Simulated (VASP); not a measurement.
# H2O on the (1 1 1) face of CdS

Aim: how strongly H2O binds to the (1 1 1) face of CdS, and how it shifts the vacuum level. The molecule starts over a hollow site, flat. The start is a cell from a database of measured crystal structures.

Main program and level: VASP 6.6.1; PBE; plane waves and PAW (S, Cd), in the first sound run; inputs show where later runs differ.

The database entry behind the starting cell differs from later determinations by our own check (0.1 to 0.3 % short, probably kX units), so it need not match the best structure at ambient conditions.

### 1. Starting point

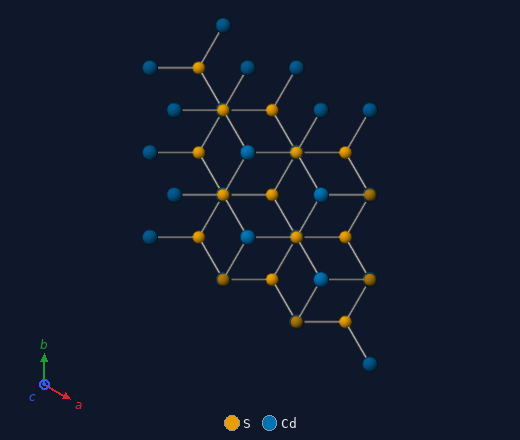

The cell as given, from above (sulfur orange, cadmium blue). Some periodic images of atoms are drawn too.

The cell holds 16 atoms: 8 S and 8 Cd. Cell: a = 8.231 Å, b = 8.231 Å, c = 22.200 Å, α = 90.0°, β = 90.0°, γ = 120.0°. It derives from CdS. the (1 1 1) slab of CdS, cut from the database cell. Vacuum lies along c.

Structure file:

```xyz
16
Lattice="8.2307 0.0000 0.0000 -4.1154 7.1280 0.0000 0.0000 0.0000 22.2002" Properties=species:S:1:pos:R:3
S     4.1154    0.0000    8.1700
S     2.0577    3.5640    8.1700
S     0.0000    0.0000    8.1700
S    -2.0577    3.5640    8.1700
S     2.0577    5.9400   11.5302
S     4.1154    2.3760   11.5302
S    -2.0577    5.9400   11.5302
S     0.0000    2.3760   11.5302
Cd   -2.0577    5.9400    9.0100
Cd    0.0000    2.3760    9.0100
Cd    2.0577    5.9400    9.0100
Cd    4.1154    2.3760    9.0100
Cd    0.0000    4.7520   12.3702
Cd    2.0577    1.1880   12.3702
Cd    4.1154    4.7520   12.3702
Cd    6.1730    1.1880   12.3702
```

### 2. Relaxing the slab

The free atoms relax, while those held by selective dynamics keep their cut positions.

File INCAR:

```
SYSTEM = CdS
PREC = Normal
ENCUT = 400
EDIFF = 1E-05
NELM = 120
ISMEAR = 0
SIGMA = 0.05
LREAL = Auto
ALGO = Fast
GGA = PE
NBANDS = 89
LORBIT = 11
LWAVE = .FALSE.
LCHARG = .FALSE.
NCORE = 4
IBRION = 2
NSW = 40
ISIF = 2
EDIFFG = -0.03
POTIM = 0.4
MAXMIX = 40
IDIPOL = 3
LDIPOL = .TRUE.
DIPOL = 0.5 0.5 0.463
```

File POSCAR:

```
CdS
1.0
    8.2307229330      0.0000000000      0.0000000000
   -4.1153614665      7.1280151515      0.0000000000
    0.0000000000      0.0000000000     22.2002232084
S Cd
8 8
Selective dynamics
Direct
    0.5000000000      0.0000000000      0.3680143200  F F F
    0.5000000000      0.5000000000      0.3680143200  F F F
    0.0000000000      0.0000000000      0.3680143200  F F F
    0.0000000000      0.5000000000      0.3680143200  F F F
    0.6666666700      0.8333333300      0.5193721900  T T T
    0.6666666700      0.3333333300      0.5193721900  T T T
    0.1666666700      0.8333333300      0.5193721900  T T T
    0.1666666700      0.3333333300      0.5193721900  T T T
    0.1666666700      0.8333333300      0.4058537900  F F F
    0.1666666700      0.3333333300      0.4058537900  F F F
    0.6666666700      0.8333333300      0.4058537900  F F F
    0.6666666700      0.3333333300      0.4058537900  F F F
    0.3333333300      0.6666666700      0.5572116600  T T T
    0.3333333300      0.1666666700      0.5572116600  T T T
    0.8333333300      0.6666666700      0.5572116600  T T T
    0.8333333300      0.1666666700      0.5572116600  T T T
```

File KPOINTS:

```
Automatic mesh
0
Gamma
2 2 1
0 0 0
```

PAW data sets: S and Cd (PBE family, release 64).

Run with:

```sh
$ mpirun -np 4 vasp_std
```

Output:

```text
[banner, memory and clock lines left out]
running    4 mpi-ranks, on    1 nodes
 distrk:  each k-point on    4 cores,    1 groups
 distr:  one band on    4 cores,    1 groups

 POSCAR found type information on POSCAR S Cd
 POSCAR found :  2 types and      16 ions
 LDA part: xc-table for (Slater+PW92), standard interpolation
 POSCAR, INCAR and KPOINTS ok, starting setup
 FFT: planning ... GRIDC
 FFT: planning ... GRID_SOFT
 FFT: planning ... GRID
 WAVECAR not read
 entering main loop
       N       E                     dE             d eps       ncg     rms          rms(c)
DAV:   1     0.108346209415E+04    0.10835E+04   -0.47993E+04   356   0.102E+03
DAV:   2     0.753534994470E+02   -0.10081E+04   -0.96927E+03   454   0.279E+02
DAV:   3    -0.468052943132E+02   -0.12216E+03   -0.12076E+03   400   0.948E+01
DAV:   4    -0.513608560085E+02   -0.45556E+01   -0.45341E+01   407   0.181E+01
DAV:   5    -0.514938832357E+02   -0.13303E+00   -0.13297E+00   423   0.296E+00    0.221E+01
RMM:   6    -0.432560487264E+02    0.82378E+01   -0.15259E+01   356   0.927E+00    0.188E+01
RMM:   7    -0.435149664493E+02   -0.25892E+00   -0.38662E+00   359   0.442E+00    0.843E+00
RMM:   8    -0.447337940257E+02   -0.12188E+01   -0.28197E+00   358   0.349E+00    0.709E+00
RMM:   9    -0.435811567560E+02    0.11526E+01   -0.38319E-01   356   0.179E+00    0.226E+00
RMM:  10    -0.432124878338E+02    0.36867E+00   -0.67032E-01   368   0.137E+00    0.949E-01
RMM:  11    -0.432355859740E+02   -0.23098E-01   -0.80655E-02   356   0.661E-01    0.954E-01
RMM:  12    -0.432189327642E+02    0.16653E-01   -0.14524E-02   362   0.278E-01    0.666E-01
RMM:  13    -0.432090689533E+02    0.98638E-02   -0.12315E-02   369   0.237E-01    0.291E-01
RMM:  14    -0.432106051195E+02   -0.15362E-02   -0.33360E-03   376   0.142E-01    0.316E-01
RMM:  15    -0.432112516467E+02   -0.64653E-03   -0.39161E-03   358   0.138E-01    0.353E-01
RMM:  16    -0.432096038002E+02    0.16478E-02   -0.48992E-04   356   0.653E-02    0.126E-01
RMM:  17    -0.432097955982E+02   -0.19180E-03   -0.57666E-04   351   0.485E-02    0.102E-01
RMM:  18    -0.432100104799E+02   -0.21488E-03   -0.33954E-04   331   0.428E-02    0.593E-02
RMM:  19    -0.432100596336E+02   -0.49154E-04   -0.58491E-05   264   0.190E-02    0.325E-02
RMM:  20    -0.432102588077E+02   -0.19917E-03   -0.73787E-05   280   0.150E-02    0.582E-02
RMM:  21    -0.432102838263E+02   -0.25019E-04   -0.10218E-05   214   0.708E-03    0.437E-02
RMM:  22    -0.432102687365E+02    0.15090E-04   -0.72710E-06   182   0.520E-03    0.182E-02
RMM:  23    -0.432102822555E+02   -0.13519E-04   -0.64385E-06   200   0.466E-03    0.484E-03
RMM:  24    -0.432102872870E+02   -0.50315E-05   -0.20299E-06   133   0.281E-03
   1 F= -.43210287E+02 E0= -.43200897E+02  d E =-.432103E+02
 curvature:   0.00 expect dE= 0.000E+00 dE for cont linesearch  0.000E+00
 trial: gam= 0.00000 g(F)=  0.353E+00 g(S)=  0.000E+00 ort = 0.000E+00 (trialstep = 0.100E+01)
 search vector abs. value=  0.353E+00
 bond charge predicted
       N       E                     dE             d eps       ncg     rms          rms(c)
DAV:   1    -0.434372167555E+02   -0.22693E+00   -0.28614E+01   384   0.139E+01    0.305E+00
RMM:   2    -0.440616763027E+02   -0.62446E+00   -0.12966E+00   356   0.295E+00    0.411E+00
RMM:   3    -0.441107061657E+02   -0.49030E-01   -0.23068E-01   356   0.135E+00    0.352E+00
RMM:   4    -0.437074827138E+02    0.40322E+00   -0.10766E-01   356   0.906E-01    0.206E+00
RMM:   5    -0.435857371390E+02    0.12175E+00   -0.83214E-02   356   0.545E-01    0.146E+00
RMM:   6    -0.435508049942E+02    0.34932E-01   -0.33113E-02   376   0.328E-01    0.113E+00
RMM:   7    -0.435269984101E+02    0.23807E-01   -0.10695E-02   361   0.213E-01    0.546E-01
RMM:   8    -0.435249557222E+02    0.20427E-02   -0.38777E-03   392   0.129E-01    0.417E-01
RMM:   9    -0.435226371005E+02    0.23186E-02   -0.13457E-03   362   0.736E-02    0.219E-01
RMM:  10    -0.435219172384E+02    0.71986E-03   -0.80412E-04   388   0.519E-02    0.963E-02
RMM:  11    -0.435218779792E+02    0.39259E-04   -0.35041E-04   355   0.394E-02    0.628E-02
RMM:  12    -0.435218973165E+02   -0.19337E-04   -0.66976E-05   286   0.205E-02    0.493E-02
RMM:  13    -0.435218649910E+02    0.32325E-04   -0.17899E-05   228   0.111E-02    0.967E-03
RMM:  14    -0.435218737573E+02   -0.87663E-05   -0.39799E-06   212   0.565E-03
   2 F= -.43521874E+02 E0= -.43512253E+02  d E =-.311586E+00
[...]
3 F= -.44052880E+02 E0= -.44043255E+02  d E =-.842593E+00
[...]
4 F= -.44175346E+02 E0= -.44167696E+02  d E =-.965058E+00
[...]
5 F= -.44176197E+02 E0= -.44168314E+02  d E =-.965910E+00
[...]
6 F= -.44188201E+02 E0= -.44178577E+02  d E =-.977914E+00
[...]
7 F= -.44186191E+02 E0= -.44177225E+02  d E =-.975903E+00
 curvature: -27.67 expect dE=-0.703E-02 dE for cont linesearch -0.661E-02
 ZBRENT: interpolating
 opt :   7.5716  next Energy=   -44.190400 (dE=-0.980E+00)
 bond charge predicted
       N       E                     dE             d eps       ncg     rms          rms(c)
DAV:   1    -0.441314546665E+02    0.54728E-01   -0.25357E+01   360   0.125E+01    0.152E+00
RMM:   2    -0.441864430980E+02   -0.54988E-01   -0.54722E-01   356   0.201E+00    0.195E+00
RMM:   3    -0.441894840473E+02   -0.30409E-02   -0.10364E-01   358   0.883E-01    0.302E-01
RMM:   4    -0.441906315237E+02   -0.11475E-02   -0.21781E-02   378   0.372E-01    0.269E-01
RMM:   5    -0.441905258988E+02    0.10562E-03   -0.26414E-03   359   0.142E-01    0.796E-02
RMM:   6    -0.441905528868E+02   -0.26988E-04   -0.27044E-04   330   0.536E-02    0.628E-02
RMM:   7    -0.441905906097E+02   -0.37723E-04   -0.15955E-04   303   0.324E-02    0.973E-02
RMM:   8    -0.441905722282E+02    0.18381E-04   -0.35446E-05   251   0.157E-02    0.445E-02
RMM:   9    -0.441905766296E+02   -0.44014E-05   -0.48543E-06   187   0.677E-03
   8 F= -.44190577E+02 E0= -.44181079E+02  d E =-.980289E+00
 curvature:  -9.21 expect dE=-0.603E-05 dE for cont linesearch -0.959E-06
 trial: gam= 0.00055 g(F)=  0.655E-06 g(S)=  0.000E+00 ort =-0.192E-03 (trialstep = 0.231E+01)
 search vector abs. value=  0.551E-06
 reached required accuracy - stopping structural energy minimisation
```

It took 4.2 min on 4 MPI ranks of AMD EPYC 7R43, shared host; peak memory 0.91 GiB.

The logs omit lines about the potential files and the build; timing stands in the text.

OUTCAR, selected parts (step 2):

```text
ion  position               nearest neighbor table
   1  0.500  0.000  0.368-   9 2.52  12 2.52  11 2.52
   2  0.500  0.500  0.368-  10 2.52  11 2.52  12 2.52
   3  0.000  0.000  0.368-  11 2.52  10 2.52   9 2.52
   4  0.000  0.500  0.368-  12 2.52   9 2.52  10 2.52
   5  0.667  0.833  0.519-  11 2.52  15 2.52  13 2.52  16 2.52
   6  0.667  0.333  0.519-  12 2.52  16 2.52  14 2.52  15 2.52
   7  0.167  0.833  0.519-   9 2.52  13 2.52  15 2.52  14 2.52
   8  0.167  0.333  0.519-  10 2.52  14 2.52  16 2.52  13 2.52
   9  0.167  0.833  0.406-   7 2.52   1 2.52   4 2.52   3 2.52
  10  0.167  0.333  0.406-   8 2.52   2 2.52   3 2.52   4 2.52
  11  0.667  0.833  0.406-   5 2.52   3 2.52   2 2.52   1 2.52
  12  0.667  0.333  0.406-   6 2.52   4 2.52   1 2.52   2 2.52
  13  0.333  0.667  0.557-   7 2.52   5 2.52   8 2.52
  14  0.333  0.167  0.557-   8 2.52   6 2.52   7 2.52
  15  0.833  0.667  0.557-   5 2.52   7 2.52   6 2.52
  16  0.833  0.167  0.557-   6 2.52   8 2.52   5 2.52

  LATTYP: Found a hexagonal cell.
 ALAT       =     8.2307229330
 C/A-ratio  =     2.6972385523

 Subroutine GETGRP returns: Found  6 space group operations
 (whereof  6 operations were pure point group operations)

The static configuration has the point symmetry C_3v.

 Found      2 irreducible k-points:

   k-points           NKPTS =      2   k-points in BZ     NKDIM =      2   number of bands    NBANDS=     89

   dimension x,y,z NGX =    40 NGY =   40 NGZ =  112
   dimension x,y,z NGXF=    80 NGYF=   80 NGZF=  224

   ENCUT  =  400.0 eV  29.40 Ry    5.42 a.u.  13.42 13.42 36.20*2*pi/ulx,y,z

   NELECT =     144.0000    total number of electrons

 k-points in reciprocal lattice and weights: Automatic mesh
   0.00000000  0.00000000  0.00000000       0.250
   0.50000000  0.00000000  0.00000000       0.750

 dipolmoment           0.000000      0.000000     -1.109382 electrons x Angstroem

 average (electrostatic) potential at core
       1 -92.9072       2 -92.9072       3 -92.9072       4 -92.9072       5 -95.0484
       6 -95.0484       7 -95.0484       8 -95.0484       9 -43.4202      10 -43.4202
      11 -43.4202      12 -43.4202      13 -45.3959      14 -45.3959      15 -45.3959
      16 -45.3959

 E-fermi :  -2.6663

 k-point     1 :       0.0000    0.0000    0.0000
  band No.  band energies     occupation
    ...
     69      -3.5439      2.00000
     70      -3.5439      2.00000
     71      -2.6860      1.42275
     72      -2.6860      1.42261
     73      -2.6732      1.15464
     74      -0.9904      0.00000
     75      -0.9904      0.00000
     76      -0.9903      0.00000
     77      -0.4529      0.00000
     78      -0.4366      0.00000
    ...

 k-point     2 :       0.5000    0.0000    0.0000
  band No.  band energies     occupation
    ...
     68      -3.6982      2.00000
     69      -3.4311      2.00000
     70      -3.4311      2.00000
     71      -3.2211      2.00000
     72      -3.2211      2.00000
     73      -1.3694      0.00000
     74      -1.3694      0.00000
     75      -0.6294      0.00000
     76      -0.6294      0.00000
     77       0.0559      0.00000
    ...

  Total       12.2078933     12.2078933     -2.6200168     -0.0000000      0.0000000      0.0000000
  in kB       15.0171448     15.0171448     -3.2229289     -0.0000000      0.0000000      0.0000000
  external PRESSURE =       8.9371203 kB  Pullay stress =       0.0000000 kB

  energy-cutoff  :      400.00
  volume of cell :     1302.46
      direct lattice vectors                 reciprocal lattice vectors
     8.230722933  0.000000000  0.000000000     0.121496011  0.070145754  0.000000000
    -4.115361466  7.128015151  0.000000000     0.000000000  0.140291509  0.000000000
     0.000000000  0.000000000 22.200223208     0.000000000  0.000000000  0.045044592

 POSITION                                       TOTAL-FORCE (eV/Angst)
 -----------------------------------------------------------------------------------
      4.11536      0.00000      8.17000        -0.000000     -0.000000      0.643611
      2.05768      3.56401      8.17000         0.000000     -0.000000      0.643611
      0.00000      0.00000      8.17000         0.000000     -0.000000      0.643611
     -2.05768      3.56401      8.17000         0.000000     -0.000000      0.643611
      2.05768      5.94001     11.94446         0.000000      0.000000     -0.000116
      4.11536      2.37601     11.94446        -0.000000     -0.000000     -0.000116
     -2.05768      5.94001     11.94446         0.000000      0.000000     -0.000116
      0.00000      2.37601     11.94446        -0.000000     -0.000000     -0.000116
     -2.05768      5.94001      9.01004        -0.000000     -0.000000     -0.645551
      0.00000      2.37601      9.01004         0.000000      0.000000     -0.645551
      2.05768      5.94001      9.01004         0.000000     -0.000000     -0.645551
      4.11536      2.37601      9.01004         0.000000     -0.000000     -0.645551
     -0.00000      4.75201     12.21738        -0.000000      0.000000      0.002057
      2.05768      1.18800     12.21738         0.000000      0.000000      0.002057
      4.11536      4.75201     12.21738         0.000000      0.000000      0.002057
      6.17304      1.18800     12.21738         0.000000     -0.000000      0.002057
 -----------------------------------------------------------------------------------
    total drift:                               -0.000031      0.000026     -0.044982

  FREE ENERGIE OF THE ION-ELECTRON SYSTEM (eV)
  ---------------------------------------------------
  free  energy   TOTEN  =       -44.1905766296 eV

  energy  without entropy=      -44.1715811553  energy(sigma->0) =      -44.18107889

 reached required accuracy - stopping structural energy minimisation

 vacuum level on the upper side and lower side of the slab         0.234         3.651

 total charge
# of ion       s       p       d       tot
------------------------------------------
    1        1.343   2.326   0.000   3.670
    2        1.343   2.326   0.000   3.670
    3        1.343   2.326   0.000   3.670
    4        1.343   2.326   0.000   3.670
    5        1.332   2.414   0.000   3.746
    6        1.332   2.414   0.000   3.746
    7        1.332   2.414   0.000   3.746
    8        1.332   2.414   0.000   3.746
    9        0.444   0.293   9.546  10.283
   10        0.444   0.293   9.546  10.283
   11        0.444   0.293   9.546  10.283
   12        0.444   0.293   9.546  10.283
   13        0.484   0.339   9.550  10.373
   14        0.484   0.339   9.550  10.373
   15        0.484   0.339   9.550  10.373
   16        0.484   0.339   9.550  10.373
--------------------------------------------------
tot         14.414  21.490  76.383 112.287
```

CONTCAR:

```
CdS
   1.00000000000000
     8.2307229329999991    0.0000000000000000    0.0000000000000000
    -4.1153614664999996    7.1280151514999996    0.0000000000000000
     0.0000000000000000    0.0000000000000000   22.2002232084000006
  S               Cd
     8     8
Selective dynamics
Direct
     0.5000000000000000    0.0000000000000000    0.3680143200000003   F   F   F
     0.5000000000000000    0.5000000000000000    0.3680143200000003   F   F   F
     0.0000000000000000    0.0000000000000000    0.3680143200000003   F   F   F
     0.0000000000000000    0.5000000000000000    0.3680143200000003   F   F   F
     0.6666666699999979    0.8333333300000021    0.5380331469276909   T   T   T
     0.6666666699999979    0.3333333300000021    0.5380331469276909   T   T   T
     0.1666666699999979    0.8333333300000021    0.5380331469276909   T   T   T
     0.1666666699999979    0.3333333300000021    0.5380331469276909   T   T   T
     0.1666666699999979    0.8333333300000021    0.4058537900000019   F   F   F
     0.1666666699999979    0.3333333300000021    0.4058537900000019   F   F   F
     0.6666666699999979    0.8333333300000021    0.4058537900000019   F   F   F
     0.6666666699999979    0.3333333300000021    0.4058537900000019   F   F   F
     0.3333333300000021    0.6666666699999979    0.5503270776675685   T   T   T
     0.3333333300000021    0.1666666699999979    0.5503270776675685   T   T   T
     0.8333333300000021    0.6666666699999979    0.5503270776675685   T   T   T
     0.8333333300000021    0.1666666699999979    0.5503270776675685   T   T   T
```

The run keeps the 6 symmetry operations of its start, so it cannot find a distortion of lower symmetry.

The steps of the relaxation:

| step | energy less that of the first step (eV) | largest force (eV/Å) |
| --- | --- | --- |
| 1 | 0.0000 | 1.4177 |
| 2 | -0.3116 | 1.0877 |
| 3 | -0.8426 | 0.3993 |
| 4 | -0.9651 | 0.0549 |
| 5 | -0.9659 | 0.0375 |
| 6 | -0.9779 | 0.0343 |
| 7 | -0.9759 | 0.0403 |
| 8 | -0.9803 | 0.0021 |

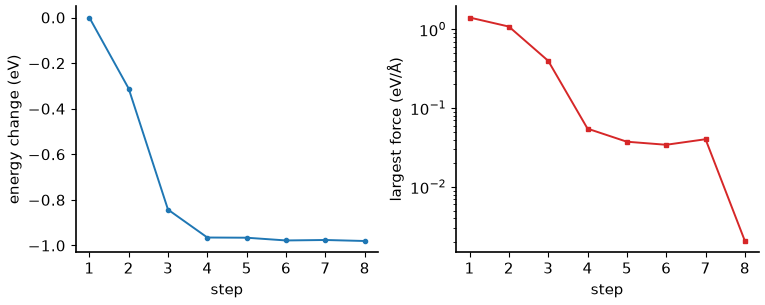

Energy and largest force along the relaxation.

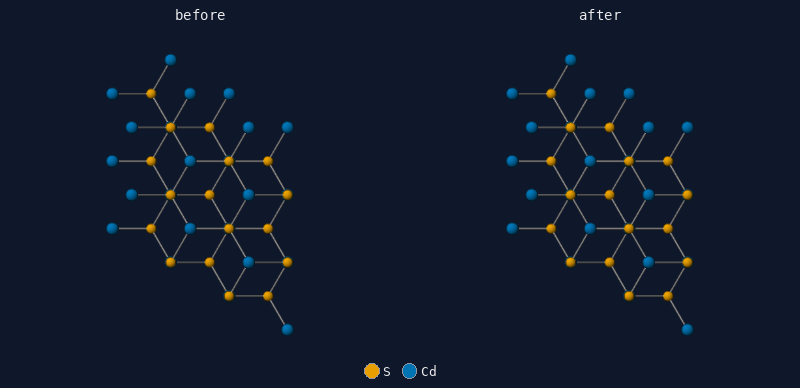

The structure before and after the relaxation, drawn at the same scale.

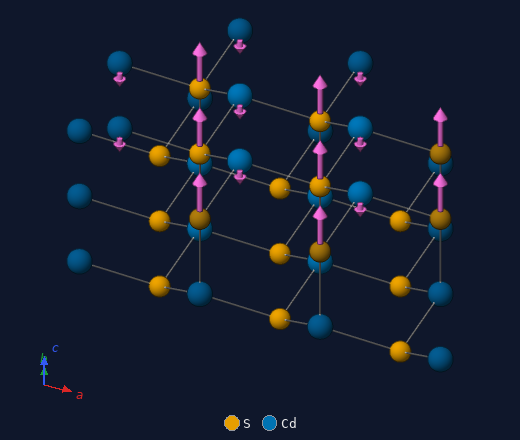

Displacements in the relaxation, exaggerated; the longest in the cell stands for 0.41 Å. Some periodic images of atoms are drawn too.

The atoms that moved most (Å):

| atom | dx | dy | dz | length |
| --- | --- | --- | --- | --- |
| S5 | 0.000 | 0.000 | 0.414 | 0.414 |
| S6 | 0.000 | 0.000 | 0.414 | 0.414 |
| S7 | 0.000 | 0.000 | 0.414 | 0.414 |
| S8 | 0.000 | 0.000 | 0.414 | 0.414 |
| Cd13 | 0.000 | 0.000 | -0.153 | 0.153 |
| Cd14 | 0.000 | 0.000 | -0.153 | 0.153 |
| Cd15 | 0.000 | 0.000 | -0.153 | 0.153 |
| Cd16 | 0.000 | 0.000 | -0.153 | 0.153 |

The relaxed structure:

```xyz
16
Lattice="8.2307 0.0000 0.0000 -4.1154 7.1280 0.0000 0.0000 0.0000 22.2002" Properties=species:S:1:pos:R:3
S     4.1154    0.0000    8.1700
S     2.0577    3.5640    8.1700
S     0.0000    0.0000    8.1700
S    -2.0577    3.5640    8.1700
S     2.0577    5.9400   11.9445
S     4.1154    2.3760   11.9445
S    -2.0577    5.9400   11.9445
S     0.0000    2.3760   11.9445
Cd   -2.0577    5.9400    9.0100
Cd    0.0000    2.3760    9.0100
Cd    2.0577    5.9400    9.0100
Cd    4.1154    2.3760    9.0100
Cd    0.0000    4.7520   12.2174
Cd    2.0577    1.1880   12.2174
Cd    4.1154    4.7520   12.2174
Cd    6.1730    1.1880   12.2174
```

Numbers from this step:

```yaml
electronic_cycles: 129
electrons: 144
free_energy_toten: -44.19 eV
energy_at_zero_smearing: -44.18 eV
fermi_energy: -2.666 eV
metallic: yes
dipole_moment: 0, 0, -1.109 e·Å
```

The run ended after 8 ionic steps, 0.980 eV below its first step, once the forces on the free atoms met EDIFFG = -0.03.

VASP counts the dipole in electrons times Å, so a positive number points the physical dipole along −c.

(Continued in part 2 of 6.)

[Lines on the potential files, build, host, timing and source positions are cut from VASP's logs without a mark.]

[Logs are printed without paths, hosts, clocks, repeated set-up lines and the standing remarks that a program may print on its own settings, such as how far it seeks lower states.]

[Hosts, paths, dates, database ids (printed as entryN), source tags and the programs' standing remarks are cut or masked in the printed files.]

[Runs that stopped without an error message from VASP are left out.]

[In band tables of VASP the shares of atoms and orbitals are scaled to a sum of 1 inside the atoms' spheres.]
